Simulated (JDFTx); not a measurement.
## Run report: YNiC2, geometry relaxation (part 2 of 4)

Continued. System: YNiC2 (4 atoms in the cell). Method: Kohn-Sham DFT of a periodic cell, RPBE, PseudoDojo-SR-PBE-0.5-standard, spin-polarised (JDFTx 1.7.0 (patched build)); cutoff 1333.36 eV, 3×3×3 k-mesh, fermi-dirac of 0.05 eV, collinear spins. The structure derives from a Materials Project entry. The settings are looser than a standard set-up, so the numbers are not reference values.

Geometry of the input (Å; fractional positions):
```
3.6105  0.0000  0.0000
0.0000  2.2428  2.9912
0.0000  -2.2428  2.9912
Y  0.0000  0.0031  0.0031
Ni 0.5000  0.6134  0.6134
C  0.5000  0.1506  0.4558
C  0.5000  0.4558  0.1506
```

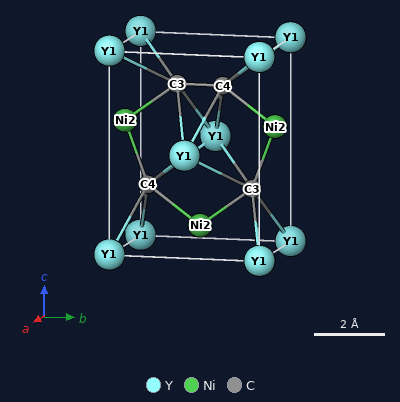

*The input geometry (ball-and-stick view of the cell 2 times as large as that of the calculation, set on its symmetry axes, seen slightly off an axis; atoms are numbered from 1 in the order of the input). An atom can appear more than once, as a periodic image.*

**Log, continued**
```
-------- Electronic minimization -----------
Will mix electronic density at each iteration.
	FillingsUpdate:  mu: +0.519838079  nElectrons: 37.000000  magneticMoment: [ Abs: 0.00000  Tot: -0.00000 ]
	FillingsUpdate:  mu: +0.511259413  nElectrons: 37.000000  magneticMoment: [ Abs: 0.00000  Tot: -0.00000 ]
SCF: Cycle:  0   F: -214.179493341309268   dF: -4.521e-04   |Residual|: 1.001e-02   |deigs|: 1.298e-04
	FillingsUpdate:  mu: +0.512161014  nElectrons: 37.000000  magneticMoment: [ Abs: 0.00001  Tot: -0.00000 ]
SCF: Cycle:  1   F: -214.179222755587062   dF: +2.706e-04   |Residual|: 1.522e-02   |deigs|: 1.857e-03
	FillingsUpdate:  mu: +0.511368711  nElectrons: 37.000000  magneticMoment: [ Abs: 0.00001  Tot: -0.00000 ]
SCF: Cycle:  2   F: -214.179594103549789   dF: -3.713e-04   |Residual|: 3.151e-03   |deigs|: 1.550e-03
	FillingsUpdate:  mu: +0.511381192  nElectrons: 37.000000  magneticMoment: [ Abs: 0.00002  Tot: -0.00000 ]
SCF: Cycle:  3   F: -214.179599329257456   dF: -5.226e-06   |Residual|: 6.529e-04   |deigs|: 7.148e-05
	FillingsUpdate:  mu: +0.511404584  nElectrons: 37.000000  magneticMoment: [ Abs: 0.00001  Tot: -0.00000 ]
SCF: Cycle:  4   F: -214.179599834044325   dF: -5.048e-07   |Residual|: 3.851e-04   |deigs|: 4.788e-05
	FillingsUpdate:  mu: +0.511420123  nElectrons: 37.000000  magneticMoment: [ Abs: 0.00002  Tot: -0.00000 ]
SCF: Cycle:  5   F: -214.179599996152064   dF: -1.621e-07   |Residual|: 7.065e-05   |deigs|: 3.822e-05
	FillingsUpdate:  mu: +0.511417104  nElectrons: 37.000000  magneticMoment: [ Abs: 0.00001  Tot: -0.00000 ]
SCF: Cycle:  6   F: -214.179600044802839   dF: -4.865e-08   |Residual|: 7.694e-05   |deigs|: 6.508e-06
	FillingsUpdate:  mu: +0.511420195  nElectrons: 37.000000  magneticMoment: [ Abs: 0.00001  Tot: -0.00000 ]
SCF: Cycle:  7   F: -214.179600069603453   dF: -2.480e-08   |Residual|: 3.957e-05   |deigs|: 6.537e-06
	FillingsUpdate:  mu: +0.511422936  nElectrons: 37.000000  magneticMoment: [ Abs: 0.00001  Tot: -0.00000 ]
SCF: Cycle:  8   F: -214.179600078392838   dF: -8.789e-09   |Residual|: 7.808e-06   |deigs|: 5.264e-06
	FillingsUpdate:  mu: +0.511422555  nElectrons: 37.000000  magneticMoment: [ Abs: 0.00000  Tot: -0.00000 ]
SCF: Cycle:  9   F: -214.179600081688704   dF: -3.296e-09   |Residual|: 1.304e-05   |deigs|: 8.105e-07
	FillingsUpdate:  mu: +0.511422972  nElectrons: 37.000000  magneticMoment: [ Abs: 0.00001  Tot: -0.00000 ]
SCF: Cycle: 10   F: -214.179600083153701   dF: -1.465e-09   |Residual|: 1.129e-05   |deigs|: 8.532e-07
	FillingsUpdate:  mu: +0.511423267  nElectrons: 37.000000  magneticMoment: [ Abs: 0.00000  Tot: +0.00000 ]
SCF: Cycle: 11   F: -214.179600083763205   dF: -6.095e-10   |Residual|: 8.005e-06   |deigs|: 6.219e-07
	FillingsUpdate:  mu: +0.511423743  nElectrons: 37.000000  magneticMoment: [ Abs: 0.00000  Tot: -0.00000 ]
SCF: Cycle: 12   F: -214.179600084054357   dF: -2.912e-10   |Residual|: 2.035e-06   |deigs|: 1.033e-06
SCF: Converged (|Delta E|<1.000000e-09 for 2 iters).

Setting wave functions to eigenvectors of Hamiltonian
# Lattice vectors:
R =
[      6.84641            0            0  ]
[            0      4.27413     -4.27413  ]
[            0      5.69032      5.69032  ]
unit cell volume = 333.025

# Strain tensor in Cartesian coordinates:
[   0.00344766            0            0  ]
[            0   0.00846007            0  ]
[            0            0   0.00666992  ]

# Stress tensor in Cartesian coordinates [Eh/a0^3]:
[ -4.73007e-05            0            0  ]
[            0 -0.000131797            0  ]
[            0            0 -6.97859e-05  ]

# Ionic positions in cartesian coordinates:
ion Y  -0.000000000037629   0.000000000000000   0.049042684912698 1
ion Ni   3.423206362704944  -0.000000000000000   6.997321413097279 1
ion C   3.423206362704944  -1.291707635169263   3.436075335951571 1
ion C   3.423206362704944   1.291707635169263   3.436075335951571 1

# Forces in Cartesian coordinates:
force Y   0.000000000000000   0.000000000000000   0.000802779300508 1
force Ni   0.000000000000000   0.000000000000000   0.001526632785264 1
force C   0.000000000000000  -0.001723057708936  -0.001190907054393 1
force C   0.000000000000000   0.001723057708936  -0.001190907054393 1

# Energy components:
   Eewald =     -132.3136629430866265
       EH =       73.7969156031661413
     Eloc =     -204.5560641801480699
      Enl =      -22.6503879506266976
      Exc =      -33.7886019483490045
 Exc_core =        6.5745194459204530
       KE =       98.7579264169798279
-------------------------------------
     Etot =     -214.1793555561440030
       TS =        0.0002445279103422
-------------------------------------
        F =     -214.1796000840543570

LatticeMinimize: Iter:   2  F: -214.179600084054357  |grad|_K:  8.304e-03  alpha:  1.000e+00  linmin: -2.996e-01

#--- Lowdin population analysis ---
# oxidation-state Y +0.566
# magnetic-moments Y -0.000
# oxidation-state Ni +0.792
# magnetic-moments Ni -0.000
# oxidation-state C -0.579 -0.579
# magnetic-moments C +0.000 +0.000

-------- Electronic minimization -----------
Will mix electronic density at each iteration.
	FillingsUpdate:  mu: +0.511423743  nElectrons: 37.000000  magneticMoment: [ Abs: 0.00000  Tot: -0.00000 ]
	FillingsUpdate:  mu: +0.505126808  nElectrons: 37.000000  magneticMoment: [ Abs: 0.00000  Tot: -0.00000 ]
SCF: Cycle:  0   F: -214.179504331322278   dF: -1.660e-05   |Residual|: 1.041e-02   |deigs|: 4.888e-05
	FillingsUpdate:  mu: +0.506469167  nElectrons: 37.000000  magneticMoment: [ Abs: 0.00000  Tot: -0.00000 ]
SCF: Cycle:  1   F: -214.178903373138269   dF: +6.010e-04   |Residual|: 2.185e-02   |deigs|: 2.749e-03
	FillingsUpdate:  mu: +0.505448241  nElectrons: 37.000000  magneticMoment: [ Abs: 0.00000  Tot: -0.00000 ]
SCF: Cycle:  2   F: -214.179711545770488   dF: -8.082e-04   |Residual|: 1.794e-03   |deigs|: 1.964e-03
	FillingsUpdate:  mu: +0.505421514  nElectrons: 37.000000  magneticMoment: [ Abs: 0.00000  Tot: -0.00000 ]
SCF: Cycle:  3   F: -214.179713651477925   dF: -2.106e-06   |Residual|: 5.235e-04   |deigs|: 8.093e-05
	FillingsUpdate:  mu: +0.505421804  nElectrons: 37.000000  magneticMoment: [ Abs: 0.00000  Tot: -0.00000 ]
SCF: Cycle:  4   F: -214.179714039783960   dF: -3.883e-07   |Residual|: 2.641e-04   |deigs|: 1.643e-05
	FillingsUpdate:  mu: +0.505428949  nElectrons: 37.000000  magneticMoment: [ Abs: 0.00000  Tot: -0.00000 ]
SCF: Cycle:  5   F: -214.179714155028421   dF: -1.152e-07   |Residual|: 5.701e-05   |deigs|: 1.932e-05
	FillingsUpdate:  mu: +0.505430323  nElectrons: 37.000000  magneticMoment: [ Abs: 0.00000  Tot: +0.00000 ]
SCF: Cycle:  6   F: -214.179714195258072   dF: -4.023e-08   |Residual|: 6.918e-05   |deigs|: 4.299e-06
	FillingsUpdate:  mu: +0.505431961  nElectrons: 37.000000  magneticMoment: [ Abs: 0.00000  Tot: +0.00000 ]
SCF: Cycle:  7   F: -214.179714211252303   dF: -1.599e-08   |Residual|: 6.923e-05   |deigs|: 3.290e-06
	FillingsUpdate:  mu: +0.505430897  nElectrons: 37.000000  magneticMoment: [ Abs: 0.00000  Tot: +0.00000 ]
SCF: Cycle:  8   F: -214.179714208880597   dF: +2.372e-09   |Residual|: 1.203e-04   |deigs|: 1.970e-06
	FillingsUpdate:  mu: +0.505434713  nElectrons: 37.000000  magneticMoment: [ Abs: 0.00000  Tot: -0.00000 ]
SCF: Cycle:  9   F: -214.179714221971238   dF: -1.309e-08   |Residual|: 6.576e-05   |deigs|: 6.871e-06
	FillingsUpdate:  mu: +0.505435273  nElectrons: 37.000000  magneticMoment: [ Abs: 0.00000  Tot: -0.00000 ]
SCF: Cycle: 10   F: -214.179714223552423   dF: -1.581e-09   |Residual|: 5.697e-05   |deigs|: 1.030e-06
	FillingsUpdate:  mu: +0.505436341  nElectrons: 37.000000  magneticMoment: [ Abs: 0.00000  Tot: -0.00000 ]
SCF: Cycle: 11   F: -214.179714225780799   dF: -2.228e-09   |Residual|: 3.478e-05   |deigs|: 2.025e-06
	FillingsUpdate:  mu: +0.505437542  nElectrons: 37.000000  magneticMoment: [ Abs: 0.00000  Tot: -0.00000 ]
SCF: Cycle: 12   F: -214.179714227107610   dF: -1.327e-09   |Residual|: 7.078e-06   |deigs|: 2.332e-06
	FillingsUpdate:  mu: +0.505438209  nElectrons: 37.000000  magneticMoment: [ Abs: 0.00000  Tot: +0.00000 ]
SCF: Cycle: 13   F: -214.179714227129210   dF: -2.160e-11   |Residual|: 8.585e-06   |deigs|: 1.262e-06
	FillingsUpdate:  mu: +0.505437808  nElectrons: 37.000000  magneticMoment: [ Abs: 0.00000  Tot: -0.00000 ]
SCF: Cycle: 14   F: -214.179714227223400   dF: -9.419e-11   |Residual|: 1.404e-06   |deigs|: 7.595e-07
SCF: Converged (|Delta E|<1.000000e-09 for 2 iters).

Setting wave functions to eigenvectors of Hamiltonian
# Lattice vectors:
R =
[      6.85892            0            0  ]
[            0      4.29569     -4.29569  ]
[            0      5.70313      5.70313  ]
unit cell volume = 336.072

# Strain tensor in Cartesian coordinates:
[   0.00528078            0            0  ]
[            0    0.0135476            0  ]
[            0            0   0.00893749  ]

# Stress tensor in Cartesian coordinates [Eh/a0^3]:
[ -1.95167e-05            0            0  ]
[            0  1.32207e-06            0  ]
[            0            0 -8.23612e-06  ]

# Ionic positions in cartesian coordinates:
ion Y  -0.000000000037698   0.000000000000000   0.052920937791717 1
ion Ni   3.429459959293585  -0.000000000000000   7.018463276226498 1
ion C   3.429459959293585  -1.305680255423993   3.439241349270960 1
ion C   3.429459959293585   1.305680255423993   3.439241349270960 1

# Forces in Cartesian coordinates:
force Y   0.000000000000000  -0.000000000000000   0.000896047177896 1
force Ni   0.000000000000000   0.000000000000000  -0.000858981220426 1
force C   0.000000000000000   0.008843058123077  -0.000060968944745 1
force C   0.000000000000000  -0.008843058123077  -0.000060968944745 1

# Energy components:
   Eewald =     -131.9499377206772976
       EH =       73.9796679312677128
     Eloc =     -205.0691229832558236
      Enl =      -22.6457565737221671
      Exc =      -33.7715334065218968
 Exc_core =        6.5745202664450568
       KE =       98.7026919097405511
-------------------------------------
     Etot =     -214.1794705767238156
       TS =        0.0002436504995891
-------------------------------------
        F =     -214.1797142272233998

LatticeMinimize: Iter:   3  F: -214.179714227223400  |grad|_K:  1.261e-02  alpha:  1.000e+00  linmin:  5.306e-01

#--- Lowdin population analysis ---
# oxidation-state Y +0.575
# magnetic-moments Y +0.000
# oxidation-state Ni +0.791
# magnetic-moments Ni -0.000
# oxidation-state C -0.583 -0.583
# magnetic-moments C +0.000 +0.000

-------- Electronic minimization -----------
Will mix electronic density at each iteration.
	FillingsUpdate:  mu: +0.505437808  nElectrons: 37.000000  magneticMoment: [ Abs: 0.00000  Tot: -0.00000 ]
	FillingsUpdate:  mu: +0.502195181  nElectrons: 37.000000  magneticMoment: [ Abs: 0.00000  Tot: -0.00000 ]
SCF: Cycle:  0   F: -214.179813566267541   dF: -1.250e-04   |Residual|: 3.870e-03   |deigs|: 2.371e-05
	FillingsUpdate:  mu: +0.502369850  nElectrons: 37.000000  magneticMoment: [ Abs: 0.00000  Tot: -0.00000 ]
SCF: Cycle:  1   F: -214.179805811465826   dF: +7.755e-06   |Residual|: 3.329e-03   |deigs|: 3.545e-04
	FillingsUpdate:  mu: +0.502122707  nElectrons: 37.000000  magneticMoment: [ Abs: 0.00000  Tot: -0.00000 ]
[... 7 further cycles ...]
SCF: Cycle:  9   F: -214.179821230351706   dF: -5.422e-10   |Residual|: 1.115e-06   |deigs|: 1.612e-07
	FillingsUpdate:  mu: +0.502208088  nElectrons: 37.000000  magneticMoment: [ Abs: 0.00000  Tot: +0.00000 ]
SCF: Cycle: 10   F: -214.179821230497794   dF: -1.461e-10   |Residual|: 7.826e-07   |deigs|: 8.978e-08
SCF: Converged (|Delta E|<1.000000e-09 for 2 iters).

Setting wave functions to eigenvectors of Hamiltonian
# Lattice vectors:
R =
[      6.86765            0            0  ]
[            0      4.30821     -4.30821  ]
[            0      5.71409      5.71409  ]
unit cell volume = 338.128

# Strain tensor in Cartesian coordinates:
[   0.00655967            0            0  ]
[            0    0.0165011            0  ]
[            0            0    0.0108755  ]

# Stress tensor in Cartesian coordinates [Eh/a0^3]:
[ -3.08685e-06            0            0  ]
[            0  2.15123e-05            0  ]
[            0            0  2.74703e-05  ]

# Ionic positions in cartesian coordinates:
ion Y  -0.000000000037746   0.000000000000000   0.057509018722025 1
ion Ni   3.433822826162023  -0.000000000000000   7.036042940860663 1
ion C   3.433822826162023  -1.300352230564260   3.441555055437834 1
ion C   3.433822826162023   1.300352230564260   3.441555055437834 1

# Forces in Cartesian coordinates:
force Y   0.000000000000000  -0.000000000000000   0.000175212703347 1
force Ni   0.000000000000000  -0.000000000000000  -0.000462264955354 1
force C   0.000000000000000   0.004326286939218   0.000096630833749 1
force C   0.000000000000000  -0.004326286939218   0.000096630833749 1

# Energy components:
   Eewald =     -131.7036241774803216
       EH =       74.1082545122397676
     Eloc =     -205.4383076253194247
      Enl =      -22.6526643573209050
      Exc =      -33.7668409241724419
 Exc_core =        6.5745211206089316
       KE =       98.6990853289340464
-------------------------------------
     Etot =     -214.1795761225103831
       TS =        0.0002451079874009
-------------------------------------
        F =     -214.1798212304977937

LatticeMinimize: Iter:   4  F: -214.179821230497794  |grad|_K:  6.376e-03  alpha:  1.000e+00  linmin: -1.844e-01

#--- Lowdin population analysis ---
# oxidation-state Y +0.578
# magnetic-moments Y -0.000
# oxidation-state Ni +0.786
# magnetic-moments Ni +0.000
# oxidation-state C -0.581 -0.581
# magnetic-moments C +0.000 +0.000

-------- Electronic minimization -----------
Will mix electronic density at each iteration.
	FillingsUpdate:  mu: +0.502208088  nElectrons: 37.000000  magneticMoment: [ Abs: 0.00000  Tot: -0.00000 ]
	FillingsUpdate:  mu: +0.501387818  nElectrons: 37.000000  magneticMoment: [ Abs: 0.00000  Tot: -0.00000 ]
SCF: Cycle:  0   F: -214.179837287722449   dF: -3.558e-05   |Residual|: 2.243e-03   |deigs|: 4.005e-06
	FillingsUpdate:  mu: +0.501230177  nElectrons: 37.000000  magneticMoment: [ Abs: 0.00000  Tot: -0.00000 ]
SCF: Cycle:  1   F: -214.179832396473273   dF: +4.891e-06   |Residual|: 2.452e-03   |deigs|: 3.220e-04
	FillingsUpdate:  mu: +0.501373063  nElectrons: 37.000000  magneticMoment: [ Abs: 0.00000  Tot: -0.00000 ]
[... 6 further cycles ...]
SCF: Cycle:  8   F: -214.179841107154346   dF: -4.390e-10   |Residual|: 1.916e-06   |deigs|: 2.193e-07
	FillingsUpdate:  mu: +0.501332603  nElectrons: 37.000000  magneticMoment: [ Abs: 0.00000  Tot: +0.00000 ]
SCF: Cycle:  9   F: -214.179841107310779   dF: -1.564e-10   |Residual|: 7.903e-07   |deigs|: 1.048e-07
SCF: Converged (|Delta E|<1.000000e-09 for 2 iters).

Setting wave functions to eigenvectors of Hamiltonian
# Lattice vectors:
R =
[      6.87179            0            0  ]
[            0      4.31323     -4.31323  ]
[            0      5.71499      5.71499  ]
unit cell volume = 338.78

# Strain tensor in Cartesian coordinates:
[   0.00716698            0            0  ]
[            0    0.0176863            0  ]
[            0            0    0.0110348  ]

# Stress tensor in Cartesian coordinates [Eh/a0^3]:
[   2.0476e-06            0            0  ]
[            0  1.55116e-05            0  ]
[            0            0  3.50194e-05  ]

# Ionic positions in cartesian coordinates:
ion Y  -0.000000000037769   0.000000000000000   0.059201974726125 1
ion Ni   3.435894634703147  -0.000000000000000   7.039606748225927 1
ion C   3.435894634703147  -1.295848332325131   3.440028083349762 1
ion C   3.435894634703147   1.295848332325131   3.440028083349762 1

# Forces in Cartesian coordinates:
force Y   0.000000000000000  -0.000000000000000  -0.000156880755657 1
force Ni   0.000000000000000   0.000000000000000  -0.000051724195202 1
force C   0.000000000000000   0.000587216436973   0.000055284912021 1
force C   0.000000000000000  -0.000587216436973   0.000055284912021 1

# Energy components:
   Eewald =     -131.6216097280517943
       EH =       74.1533712300710022
     Eloc =     -205.5670170290057399
      Enl =      -22.6567293038081843
      Exc =      -33.7667528608536713
 Exc_core =        6.5745215385648432
       KE =       98.7046207449072028
-------------------------------------
     Etot =     -214.1795954081763114
       TS =        0.0002456991344597
-------------------------------------
        F =     -214.1798411073107786

LatticeMinimize: Iter:   5  F: -214.179841107310779  |grad|_K:  2.068e-03  alpha:  1.000e+00  linmin:  1.584e-02

#--- Lowdin population analysis ---
# oxidation-state Y +0.579
# magnetic-moments Y -0.000
# oxidation-state Ni +0.784
# magnetic-moments Ni +0.000
# oxidation-state C -0.580 -0.580
# magnetic-moments C -0.000 -0.000

-------- Electronic minimization -----------
Will mix electronic density at each iteration.
	FillingsUpdate:  mu: +0.501332603  nElectrons: 37.000000  magneticMoment: [ Abs: 0.00000  Tot: -0.00000 ]
	FillingsUpdate:  mu: +0.501692347  nElectrons: 37.000000  magneticMoment: [ Abs: 0.00000  Tot: -0.00000 ]
SCF: Cycle:  0   F: -214.179844897592034   dF: +3.499e-07   |Residual|: 8.873e-04   |deigs|: 2.397e-07
	FillingsUpdate:  mu: +0.501567230  nElectrons: 37.000000  magneticMoment: [ Abs: 0.00000  Tot: -0.00000 ]
SCF: Cycle:  1   F: -214.179840423147908   dF: +4.474e-06   |Residual|: 1.899e-03   |deigs|: 2.523e-04
	FillingsUpdate:  mu: +0.501655318  nElectrons: 37.000000  magneticMoment: [ Abs: 0.00000  Tot: +0.00000 ]
[... 4 further cycles ...]
SCF: Cycle:  6   F: -214.179846562191102   dF: -7.814e-10   |Residual|: 7.300e-06   |deigs|: 8.467e-07
	FillingsUpdate:  mu: +0.501660374  nElectrons: 37.000000  magneticMoment: [ Abs: 0.00000  Tot: +0.00000 ]
SCF: Cycle:  7   F: -214.179846562551347   dF: -3.602e-10   |Residual|: 3.797e-06   |deigs|: 6.015e-07
SCF: Converged (|Delta E|<1.000000e-09 for 2 iters).
```

Launch command: `jdftx -c 1 -i YNiC2.in -o YNiC2.out`.
